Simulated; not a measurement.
**Magnetic state of Eu2Ge3Au from several starts**

Aim: find out whether Eu2Ge3Au carries moments, and which collinear order costs least.

Main program and level: unnamed code; LDA with U = 6 eV on Eu f; plane-wave spin-polarised DFT, collinear, default PAW files, self-consistent single point.

## 1. Set-up

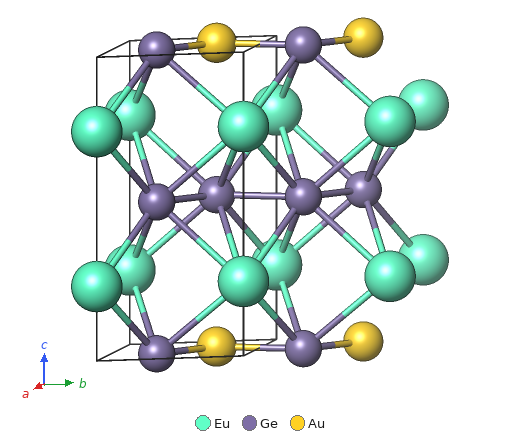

Start, viewed slightly off an axis; europium green, germanium purple, gold yellow. 1×2×1 cells are drawn. Some periodic images of atoms are drawn too.

As a file:

```cif
data_structure
_symmetry_space_group_name_H-M 'P 1'
_symmetry_Int_Tables_number 1
_cell_length_a 4.3914
_cell_length_b 4.3914
_cell_length_c 8.7241
_cell_angle_alpha 90.000
_cell_angle_beta 90.000
_cell_angle_gamma 120.000
_cell_volume 145.70
loop_
_atom_site_label
_atom_site_type_symbol
_atom_site_fract_x
_atom_site_fract_y
_atom_site_fract_z
_atom_site_occupancy
Eu1 Eu 0.00000 0.00000 0.24507 1
Eu2 Eu 0.00000 0.00000 0.75493 1
Ge3 Ge 0.33333 0.66667 0.50000 1
Ge4 Ge 0.66667 0.33333 0.00000 1
Ge5 Ge 0.66667 0.33333 0.50000 1
Au6 Au 0.33333 0.66667 0.00000 1
```

## 2. Order 1, typed as ferro ++

The density is converged from the given moments; the state reached depends on that start.

All moments start parallel, the simplest order.

input.yaml

```yaml
crystal:
  lattice:
    - [4.3913709977, 0.0, 0.0]
    - [-2.1956854988, 3.8030388414, 0.0]
    - [0.0, 0.0, 8.724132]
  atoms:
    - { symbol: Eu, position: [0.0, 0.0, 0.24507], spin: 7.0 }
    - { symbol: Eu, position: [0.0, 0.0, 0.75493], spin: 7.0 }
    - { symbol: Ge, position: [0.33333333, 0.66666667, 0.5] }
    - { symbol: Ge, position: [0.66666667, 0.33333333, 0.0] }
    - { symbol: Ge, position: [0.66666667, 0.33333333, 0.5] }
    - { symbol: Au, position: [0.33333333, 0.66666667, 0.0] }
magnetization:
  spin_polarized: true
kpoints:
  mp_grid: { grid: [12, 12, 6] }
hamiltonian:
  xc: lda
  hubbard:
    sites: [{ species: Eu, l: f, u_eff: 6.0 }]
    projectors: ortho-atomic
scf:
  occupations: { method: fermi_dirac, width: 0.15 }
  lower_state_search: "off"
checkpoint:
  write: ground.run
  compress: false
  write_wavefunctions: false
  write_every: 100000
```

The run is started by

```bash
dft run input.yaml --threads 4 --pin off --max-ram 8192MiB --backend cpu --events-out ev --progress --plain --runs-dir out
```

Numbers of over 12 decimals in the logs are rounded to 6 here.

Log:

```text
band count auto-derived: 67, from the close of a first SCF at 66 (N_el = 95.0; filled up to band 48; 66 by the electrons, moments and atoms)
Engine: dft, aarch64-unknown-linux-gnu
Pseudopotentials: kind: paw
Pseudopotential: Eu, paw, valence charge 17, recommended cutoff 420 eV (normal), Eu.paw
Pseudopotential: Ge, paw, valence charge 14, recommended cutoff 420 eV (normal), Ge.paw
Pseudopotential: Au, paw, valence charge 19, recommended cutoff 420 eV (normal), Au.paw
Functional definition: SPW92
  exchange = slater_x
  correlation = pw_c
Crystal: 6 atoms, lattice volume = 145.698 Å³
Basis set: ecut = 420 eV, 2915 PW (Γ)
Bands: 66, of which v1, the nominal top of the filled ones, is band 48 counted from 1 (47 counted from 0)
Symmetry: 12 space group operations
Space group: P-6m2 (ITA 187), of the structure as read, at distance tolerance 5.3e-5 Å
Magnetic group: BNS 187.209 (UNI 1439), of the structure as read, at distance tolerance 5.3e-5 Å
k-points: 76 of 864 (time reversal used)
Non-local potential: Eu, projectors of the file, l = 0: 3, l = 1: 2, l = 2: 2, l = 3: 3
Non-local potential: Ge, projectors of the file, l = 0: 2, l = 1: 2, l = 2: 3, l = 3: 1
Non-local potential: Au, projectors of the file, l = 0: 3, l = 1: 2, l = 2: 2, l = 3: 1
PAW form: soft (Blöchl's): semilocal exchange-correlation on the pseudo side does not see the compensation charge
PAW frozen core: Eu, regenerated for the run's functional, and the local potential with it (the file was generated under x = pbe(κ = 0.804, μ = 0.219515), c = pbe(β = 0.066725))
PAW frozen core: Ge, regenerated for the run's functional, and the local potential with it (the file was generated under x = pbe(κ = 0.804, μ = 0.219515), c = pbe(β = 0.066725))
PAW frozen core: Au, regenerated for the run's functional, and the local potential with it (the file was generated under x = pbe(κ = 0.804, μ = 0.219515), c = pbe(β = 0.066725))
PAW one-centre angular grid: Eu, 590 points (default); XC on 64 Gauss nodes
PAW one-centre angular grid: Ge, 590 points (default); XC on 64 Gauss nodes
PAW one-centre angular grid: Au, 590 points (default); XC on 64 Gauss nodes
Initial density: superposition of atomic densities (chi_scale 0.1, normalization cell, long waves kept (reshape's long-wave potential 0.51 eV rms))
Starting moments: Σ|m| = 14 μB on 2 of 6 sites
Initial wavefunctions: pseudopotential atomic-orbital guess
Functional: x = slater, c = lda
SCF iter   1: F=—  HF=-42654.664100 eV  |F-HF|=—  |Δ(HF+E_count)|=         —  Δρ=2.63e-1 (↑2.63e-1 ↓1.96e-1)  dr2=1.44e2  dr2_m=6.07e1  M=15.095 μB ∫|m|=15.312 μB  β_m=1.00  ethr=3.10e-3  ⟨swp⟩=5.8  Hψ=32734  notcnv=0
preconditioner: auto → Kerker (q_TF=auto, 2.541 Å⁻¹)  [metal: Δε(μ)=0.009 eV  Ē_g=17.235 eV  σ=0.150 eV  W_gap=0.02  n_scr=36 (ndim 8)  ℏωp=28.0 eV  f_vac=0.000  D(μ)=4.71/eV (n_scr^D=36)]
spin=Collinear: Kerker preconditioning applied to the charge; magnetization (m = ρ↑ − ρ↓) channel mixes plain (no charge-response kernel on spin).
SCF iter   2: F=—  HF=-42630.814093 eV  |F-HF|=—  |Δ(HF+E_count)|=    2.39e1  Δρ=5.11e-2 (↑5.11e-2 ↓2.22e-2)  dr2=1.35e1  dr2_m=1.33e0  M=14.499 μB ∫|m|=14.640 μB  β_m=1.00  ethr=3.10e-3  ⟨swp⟩=4.0  Hψ=29307  notcnv=0
SCF iter   3: F=—  HF=-42636.827262 eV  |F-HF|=—  |Δ(HF+E_count)|=    6.01e0  Δρ=2.13e-2 (↑2.13e-2 ↓1.09e-2)  dr2=5.76e0  dr2_m=8.40e-2  M=14.345 μB ∫|m|=14.443 μB  β_m=1.00  ethr=3.10e-3  ⟨swp⟩=3.7  Hψ=19765  notcnv=0  defer=783
SCF iter   4: F=—  HF=-42640.727953 eV  |F-HF|=—  |Δ(HF+E_count)|=    3.90e0  Δρ=2.10e-2 (↑2.10e-2 ↓6.40e-3)  dr2=6.52e-1  dr2_m=1.40e-1  M=14.122 μB ∫|m|=14.206 μB  β_m=0.30  ethr=3.10e-3  ⟨swp⟩=4.5  Hψ=26570  notcnv=0  defer=774
SCF iter   5: F=—  HF=-42644.407759 eV  |F-HF|=—  |Δ(HF+E_count)|=    3.68e0  Δρ=5.48e-3 (↑5.00e-3 ↓5.48e-3)  dr2=3.55e-1  dr2_m=4.88e-3  M=14.251 μB ∫|m|=14.322 μB  β_m=1.00  ethr=6.86e-4  ⟨swp⟩=3.0  Hψ=18445  notcnv=0  defer=802
SCF iter   6: F=—  HF=-42645.656615 eV  |F-HF|=—  |Δ(HF+E_count)|=    1.25e0  Δρ=3.09e-3 (↑3.09e-3 ↓2.59e-3)  dr2=4.88e-2  dr2_m=6.24e-4  M=14.236 μB ∫|m|=14.300 μB  β_m=1.00  ethr=3.74e-4  ⟨swp⟩=2.7  Hψ=19102  notcnv=0  defer=796
SCF iter   7: F=—  HF=-42646.144397 eV  |F-HF|=—  |Δ(HF+E_count)|=   4.88e-1  Δρ=2.28e-3 (↑2.28e-3 ↓1.86e-3)  dr2=4.01e-2  dr2_m=6.53e-4  M=14.216 μB ∫|m|=14.283 μB  β_m=1.00  ethr=5.13e-5  ⟨swp⟩=2.0  Hψ=18013  notcnv=0  defer=791
SCF iter   8: F=—  HF=-42646.334172 eV  |F-HF|=—  |Δ(HF+E_count)|=   1.90e-1  Δρ=2.79e-3 (↑2.79e-3 ↓5.12e-4)  dr2=1.03e-2  dr2_m=2.86e-3  M=14.187 μB ∫|m|=14.257 μB  β_m=0.30  ethr=4.22e-5  ⟨swp⟩=2.5  Hψ=16009  notcnv=0  defer=791
Mixer restart at iter 8: flushing history
spin-set hold released at iteration 8 (site moments contracting): the magnetisation degrees of freedom join the quasi-Newton model from the next iteration; the mixer history was flushed
SCF iter   9: F=—  HF=-42646.421744 eV  |F-HF|=—  |Δ(HF+E_count)|=   8.76e-2  Δρ=6.92e-4 (↑6.92e-4 ↓6.02e-4)  dr2=8.07e-4  dr2_m=3.78e-4  M=14.202 μB ∫|m|=14.270 μB  β_m=0.65  ethr=1.09e-5  ⟨swp⟩=2.0  Hψ=13860  notcnv=0  defer=791
SCF iter  10: F=—  HF=-42646.525099 eV  |F-HF|=—  |Δ(HF+E_count)|=   1.03e-1  Δρ=4.33e-3 (↑4.33e-3 ↓3.52e-4)  dr2=1.99e-2  dr2_m=7.07e-3  M=14.178 μB ∫|m|=14.247 μB  β_m=0.50  ethr=8.50e-7  ⟨swp⟩=3.0  Hψ=22789  notcnv=0  defer=791
SCF iter  11: F=—  HF=-42646.514656 eV  |F-HF|=—  |Δ(HF+E_count)|=   1.04e-2  Δρ=3.09e-4 (↑3.07e-4 ↓3.09e-4)  dr2=5.82e-5  dr2_m=1.20e-4  M=14.204 μB ∫|m|=14.270 μB  β_m=0.75  ethr=8.50e-7  ⟨swp⟩=2.8  Hψ=19011  notcnv=0  defer=791
SCF iter  12: F=—  HF=-42646.514730 eV  |F-HF|=—  |Δ(HF+E_count)|=   7.42e-5  Δρ=1.13e-4 (↑1.13e-4 ↓9.34e-5)  dr2=2.47e-5  dr2_m=1.21e-5  M=14.204 μB ∫|m|=14.270 μB  β_m=0.88  ethr=6.12e-8  ⟨swp⟩=2.0  Hψ=16171  notcnv=0  defer=791
SCF iter  13: F=—  HF=-42646.514731 eV  |F-HF|=—  |Δ(HF+E_count)|=   8.13e-7  Δρ=1.75e-5 (↑1.62e-5 ↓1.75e-5)  dr2=4.90e-6  dr2_m=2.99e-8  M=14.204 μB ∫|m|=14.271 μB  β_m=0.94  ethr=2.60e-8  ⟨swp⟩=2.0  Hψ=11930  notcnv=0  defer=791
SCF iter  14: F=—  HF=-42646.514731 eV  |F-HF|=—  |Δ(HF+E_count)|=   6.55e-8  Δρ=1.00e-5 (↑9.74e-6 ↓1.00e-5)  dr2=1.19e-6  dr2_m=2.15e-9  M=14.204 μB ∫|m|=14.271 μB  β_m=0.73  ethr=5.16e-9  ⟨swp⟩=2.0  Hψ=15746  notcnv=0  defer=791
SCF iter  15: F=-42646.514730 eV  HF=-42646.514730 eV  |F-HF|=2.11e-8  |Δ(HF+E_count)|=   7.80e-7  Δρ=2.02e-6 (↑2.02e-6 ↓1.88e-6)  dr2=4.17e-8  dr2_m=1.50e-9  M=14.205 μB ∫|m|=14.271 μB  ethr=1.05e-10  ⟨swp⟩=11.2  Hψ=50437  notcnv=0
SCF 1, on 66 bands, converged in 15 iterations: F = -42646.514730 eV; the run's SCF on all bands comes behind
  greatest PAW one-centre occupation: 1.003 electrons in one spin orbital (limit 2), on the Au atom at site 5 (counted from 0), in its partial waves of l = 0
The result of the SCF on 66 bands, without forces or a stress, told ahead of the SCF on all bands, whose result is the run's:
SCF converged after 15 iterations
Magnetization: 14.2045 μB (54.6023 up, 40.3977 down)
Absolute magnetization: 14.2702 μB (∫|ρ↑−ρ↓|, with the PAW one-centre terms)
Spin contamination: 0.1881 ħ² per cell (⟨S²⟩ above its minimum at these occupations)
Per-site moments (μB) at R_I (Å): [(6.925948, 1.368057), (6.925948, 1.368057), (-0.00925084, 1.045836), (-0.00131671, 1.045836), (-0.00146166, 1.045836), (-0.00445987, 1.045836)]
Free energy (F): -42646.514730 eV
Harris-Foulkes:  -42646.514730 eV  (|F-HF|=2.11e-8)
Internal energy: -42646.253225 eV  (E = F + TS)
E sigma→0 (E₀):  -42646.383978 eV
Entropy (-TS):   -0.261505 eV (-43.584 meV/atom)
Fermi energy:    11.285862 eV
--- Per-component energies (eV) ---
  E_band       = -727.073226
  E_kinetic    = 1640.539208
  E_local      = -13296.488056  (includes V_loc(G=0)·N_el)
  E_nonlocal   = 2314.335082
  E_hartree    = 5652.593987
  E_xc         = -803.074939
  E_vxc        = -874.541514  (∫ρ·V_xc dr)
  E_hubbard    = 0.404210  (on-site DFT+U / exact-exchange correction)
  E_vhub       = -40.880594  (the Hubbard potential's part of the band-sum identity)
  E_paw        = -27628.292161  (= ΣΔE_a)
  E_vpaw       = -1775.228236  (= ΣTr[D̂ρ^β])
  E_aug_tail   = 0.002034  (compensation charges beyond the density's cutoff)
  E_ewald      = -10534.790065
  E_core_change = 8.517473  (= ΣΔE_core)
  E_smearing   = -0.261505  (= −TS)
  E_closure    = -0.000000  (closes the sum)
  Σ components = -42646.514730   (vs F -42646.514730, Δ=0.00e0)
--- Band table (eV; the first three rows and the last of 152) ---
  k-point 0 ↑: bands = [... 44 lower, 9.6453, 9.6638, 9.6648, 9.6765, 9.6765, 9.7018, 9.8955, 9.8955, ... 14 higher]
  k-point 1 ↑: bands = [... 44 lower, 9.6345, 9.6578, 9.6578, 9.6639, 9.6648, 9.7012, 9.9423, 9.9423, ... 14 higher]
  k-point 2 ↑: bands = [... 44 lower, 9.6134, 9.6515, 9.6515, 9.6641, 9.6646, 9.7018, 9.9701, 10.0192, ... 14 higher]
  k-point 75 ↓: bands = [... 44 lower, 15.3151, 15.4848, 15.8422, 16.0629, 16.2011, 16.3971, 16.6014, 16.9014, ... 14 higher]
Bands: 67, of which v1, the nominal top of the filled ones, is band 48 counted from 1 (47 counted from 0)
Initial density: handed on by an earlier stage of this run
Starting moments: Σ|m| = 14 μB on 2 of 6 sites; this step starts from the density that it was given
iter 1 solved again at ethr=8.25e-8 eV; its pass at ethr=3.10e-3 eV (dr2=7.84e-5 eV) is discarded
SCF iter   1: F=—  HF=-42646.514730 eV  |F-HF|=—  |Δ(HF+E_count)|=         —  Δρ=2.16e-6 (↑2.16e-6 ↓1.89e-6)  dr2=4.44e-8  dr2_m=1.74e-9  M=14.205 μB ∫|m|=14.271 μB  β_m=0.30  ethr=8.25e-8  ⟨swp⟩=4.3  Hψ=71553  notcnv=0
preconditioner: auto → Kerker (q_TF=auto, 2.541 Å⁻¹)  [metal: Δε(μ)=0.011 eV  Ē_g=18.397 eV  σ=0.150 eV  W_gap=0.02  n_scr=36 (ndim 8)  ℏωp=28.0 eV  f_vac=0.000  D(μ)=3.60/eV (n_scr^D=22)]
spin=Collinear: Kerker preconditioning applied to the charge; magnetization (m = ρ↑ − ρ↓) channel mixes plain (no charge-response kernel on spin).
SCF iter   2: F=-42646.514730 eV  HF=-42646.514730 eV  |F-HF|=1.05e-8  |Δ(HF+E_count)|=   5.29e-7  Δρ=1.73e-6 (↑1.73e-6 ↓1.46e-6)  dr2=2.42e-8  dr2_m=9.82e-10  M=14.205 μB ∫|m|=14.271 μB  ethr=4.67e-11  ⟨swp⟩=7.4  Hψ=40323  notcnv=0
SCF 2 converged in 2 iterations: F = -42646.514730 eV  dr2 = 2.42e-8
SCF converged after 17 iterations (15 of them on 66 bands)
Magnetization: 14.2045 μB (54.6023 up, 40.3977 down)
Absolute magnetization: 14.2702 μB (∫|ρ↑−ρ↓|, with the PAW one-centre terms)
Spin contamination: 0.1881 ħ² per cell (⟨S²⟩ above its minimum at these occupations)
Per-site moments (μB) at R_I (Å): [(6.925952, 1.368057), (6.925952, 1.368057), (-0.00925055, 1.045836), (-0.00131623, 1.045836), (-0.00146148, 1.045836), (-0.00445949, 1.045836)]
Free energy (F): -42646.514730 eV
Harris-Foulkes:  -42646.514730 eV  (|F-HF|=1.05e-8)
Internal energy: -42646.253225 eV  (E = F + TS)
E sigma→0 (E₀):  -42646.383978 eV
Entropy (-TS):   -0.261505 eV (-43.584 meV/atom)
Fermi energy:    11.285862 eV
--- Per-component energies (eV) ---
  E_band       = -727.073606
  E_kinetic    = 1640.539345
  E_local      = -13296.490568  (includes V_loc(G=0)·N_el)
  E_nonlocal   = 2314.336242
  E_hartree    = 5652.595881
  E_xc         = -803.074869
  E_vxc        = -874.541426  (∫ρ·V_xc dr)
  E_hubbard    = 0.404192  (on-site DFT+U / exact-exchange correction)
  E_vhub       = -40.880683  (the Hubbard potential's part of the band-sum identity)
  E_paw        = -27628.292890  (= ΣΔE_a)
  E_vpaw       = -1775.229595  (= ΣTr[D̂ρ^β])
  E_aug_tail   = 0.002034  (compensation charges beyond the density's cutoff)
  E_ewald      = -10534.790065
  E_core_change = 8.517473  (= ΣΔE_core)
  E_smearing   = -0.261505  (= −TS)
  E_closure    = -0.000000  (closes the sum)
  Σ components = -42646.514730   (vs F -42646.514730, Δ=0.00e0)
--- Band table (eV; the first three rows and the last of 152) ---
  k-point 0 ↑: bands = [... 44 lower, 9.6453, 9.6637, 9.6648, 9.6764, 9.6764, 9.7017, 9.8955, 9.8955, ... 15 higher]
  k-point 1 ↑: bands = [... 44 lower, 9.6344, 9.6577, 9.6577, 9.6638, 9.6647, 9.7012, 9.9423, 9.9423, ... 15 higher]
  k-point 2 ↑: bands = [... 44 lower, 9.6134, 9.6515, 9.6515, 9.6640, 9.6645, 9.7018, 9.9700, 10.0192, ... 15 higher]
  k-point 75 ↓: bands = [... 44 lower, 15.3151, 15.4848, 15.8422, 16.0629, 16.2011, 16.3971, 16.6014, 16.9014, ... 15 higher]
Occupation matrices written to <dir>
```

It took 2.1 min on 4 threads of Arm Neoverse V1, shared host; peak memory 1.4 GiB.

In the SCF lines HF is the Harris–Foulkes energy and dr2 the Hartree energy of the density residual, in eV; the loop may stop once dr2 is under the threshold and the program's other checks hold. Hψ counts applications of the Hamiltonian.

Site moment by atom:

| atom | site moment (μB) |
| --- | --- |
| Eu1 | 6.93 |
| Eu2 | 6.93 |
| Ge3 | -0.01 |
| Ge4 | 0.00 |
| Ge5 | 0.00 |
| Au6 | 0.00 |

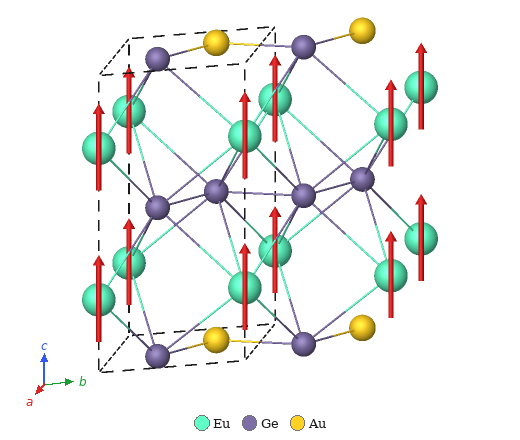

Site moment as arrows, the longest 6.93 μB. Up and down stand for the sign. Arrows give size and sign along the axis of quantisation, drawn up and down the page. 1×2×1 cells are drawn. Some periodic images of atoms are drawn too.

The run ends ferromagnetic, with moments up to 6.93 μB.

## 3. Start 2: antiferro +−

Opposed moments come next; the k mesh has the same density, so that energies compare.

input.yaml, as its differences from that of step 2:

```diff
@@ -7,3 +7,3 @@
     - { symbol: Eu, position: [0.0, 0.0, 0.24507], spin: 7.0 }
-    - { symbol: Eu, position: [0.0, 0.0, 0.75493], spin: 7.0 }
+    - { symbol: Eu, position: [0.0, 0.0, 0.75493], spin: -7.0 }
     - { symbol: Ge, position: [0.33333333, 0.66666667, 0.5] }
```

Log:

```text
[...]
Crystal: 6 atoms, lattice volume = 145.698 Å³
Basis set: ecut = 420 eV, 2915 PW (Γ)
Bands: 66, of which v1, the nominal top of the filled ones, is band 48 counted from 1 (47 counted from 0)
Symmetry: 6 space group operations
[...]
k-points: 100 of 864 (time reversal used)
[...]
Starting moments: Σ|m| = 14 μB on 2 of 6 sites
Starting magnetic order: altermagnet, g-wave, bulk spin-momentum locking; spin-degenerate planes through Γ normal to [0 0 1], [1 -1 0], [1 2 0], [2 1 0] of the run's lattice
[...]
SCF iter   1: F=—  HF=-42654.737299 eV  |F-HF|=—  |Δ(HF+E_count)|=         —  Δρ=2.32e-1 (↑2.32e-1 ↓2.32e-1)  dr2=1.45e2  dr2_m=6.07e1  M=0.000 μB ∫|m|=15.364 μB  β_m=1.00  ethr=3.10e-3  ⟨swp⟩=5.8  Hψ=45037  notcnv=0
[...]
SCF iter  15: F=-42646.520668 eV  HF=-42646.520668 eV  |F-HF|=1.11e-8  |Δ(HF+E_count)|=   7.49e-7  Δρ=2.17e-6 (↑2.17e-6 ↓2.17e-6)  dr2=3.90e-8  dr2_m=1.74e-9  M=0.000 μB ∫|m|=14.266 μB  ethr=1.05e-10  ⟨swp⟩=15.7  Hψ=71485  notcnv=0
SCF 1, on 66 bands, converged in 15 iterations: F = -42646.520668 eV; the run's SCF on all bands comes behind
[...]
SCF converged after 15 iterations
Magnetization: 0.0000 μB (47.5000 up, 47.5000 down)
Absolute magnetization: 14.2675 μB (∫|ρ↑−ρ↓|, with the PAW one-centre terms)
[...]
Per-site moments (μB) at R_I (Å): [(6.927186, 1.368057), (-6.927186, 1.368057), (-1.8336290126560949e-9, 1.045836), (1.268124985197103e-8, 1.045836), (-6.584386112699319e-10, 1.045836), (1.379820305468276e-9, 1.045836)]
Free energy (F): -42646.520668 eV
[...]
Internal energy: -42646.257674 eV  (E = F + TS)
E sigma→0 (E₀):  -42646.389171 eV
Entropy (-TS):   -0.262994 eV (-43.832 meV/atom)
Fermi energy:    11.285230 eV
[...]
--- Band table (eV; the first three rows and the last of 200) ---
  k-point 0 ↑: bands = [... 44 lower, 9.8248, 10.8167, 12.2546, 12.4389, 12.4389, 12.6334, 12.7122, 12.7122, ... 14 higher]
  k-point 1 ↑: bands = [... 44 lower, 9.8392, 10.4320, 12.3993, 12.4395, 12.4395, 12.6357, 12.6357, 12.8612, ... 14 higher]
  k-point 2 ↑: bands = [... 44 lower, 9.8681, 9.8736, 12.3968, 12.3968, 12.4870, 12.5610, 12.5610, 13.3873, ... 14 higher]
  k-point 99 ↓: bands = [... 44 lower, 9.6617, 10.2584, 10.3792, 11.2122, 12.1389, 14.3786, 14.6911, 14.9167, ... 14 higher]
Bands: 67, of which v1, the nominal top of the filled ones, is band 48 counted from 1 (47 counted from 0)
[...]
SCF iter   2: F=-42646.520668 eV  HF=-42646.520668 eV  |F-HF|=5.84e-9  |Δ(HF+E_count)|=  1.53e-10  Δρ=1.94e-6 (↑1.94e-6 ↓1.94e-6)  dr2=2.54e-8  dr2_m=1.28e-9  M=0.000 μB ∫|m|=14.266 μB  ethr=4.59e-11  ⟨swp⟩=10.7  Hψ=63672  notcnv=0
SCF 2 converged in 2 iterations: F = -42646.520668 eV  dr2 = 2.54e-8
SCF converged after 17 iterations (15 of them on 66 bands)
Magnetization: 0.0000 μB (47.5000 up, 47.5000 down)
Absolute magnetization: 14.2675 μB (∫|ρ↑−ρ↓|, with the PAW one-centre terms)
[...]
Per-site moments (μB) at R_I (Å): [(6.927191, 1.368057), (-6.927191, 1.368057), (-7.493035624219383e-10, 1.045836), (-7.213019378124728e-10, 1.045836), (-3.4192863414426893e-10, 1.045836), (2.198034055825716e-9, 1.045836)]
Free energy (F): -42646.520668 eV
[...]
Internal energy: -42646.257674 eV  (E = F + TS)
E sigma→0 (E₀):  -42646.389171 eV
Entropy (-TS):   -0.262994 eV (-43.832 meV/atom)
Fermi energy:    11.285229 eV
[...]
--- Band table (eV; the first three rows and the last of 200) ---
  k-point 0 ↑: bands = [... 44 lower, 9.8248, 10.8167, 12.2545, 12.4389, 12.4389, 12.6334, 12.7122, 12.7122, ... 15 higher]
  k-point 1 ↑: bands = [... 44 lower, 9.8391, 10.4320, 12.3993, 12.4395, 12.4395, 12.6357, 12.6357, 12.8612, ... 15 higher]
  k-point 2 ↑: bands = [... 44 lower, 9.8680, 9.8735, 12.3968, 12.3968, 12.4870, 12.5610, 12.5610, 13.3873, ... 15 higher]
  k-point 99 ↓: bands = [... 44 lower, 9.6616, 10.2584, 10.3792, 11.2122, 12.1388, 14.3786, 14.6911, 14.9167, ... 15 higher]
Occupation matrices written to <dir>
```

Elapsed: 2.8 min, on 4 threads; peak memory 1.8 GiB.

Site moment by atom:

| atom | site moment (μB) |
| --- | --- |
| Eu1 | 6.93 |
| Eu2 | -6.93 |
| Ge3 | 0.00 |
| Ge4 | 0.00 |
| Ge5 | 0.00 |
| Au6 | 0.00 |

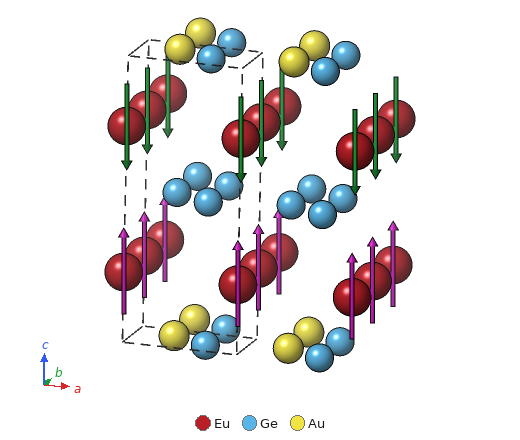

Site moment as arrows, the longest 6.93 μB. Up and down stand for the sign. Arrows give size and sign along the axis of quantisation, drawn up and down the page. The two directions have two colours. 2×2×1 cells are drawn. Some periodic images of atoms are drawn too.

The run ends antiferromagnetic, with moments up to 6.93 μB, 0.990 meV an atom below the first run in free energy.

(Part 1 of 2 ends here.)

[Logs and program files are shortened in this print: banners, set-up blocks, solver, clock and traceback lines can be left out without a mark of their own.]

[Logs are printed without paths, hosts, clocks, repeated set-up lines and the standing remarks that a program may print on its own settings, such as how far it seeks lower states.]

[Hosts, paths, dates, database ids (printed as entryN), source tags and the programs' standing remarks are cut or masked in the printed files.]

[Where a cell is said to come from a database of computed structures, the database is the Materials Project.]
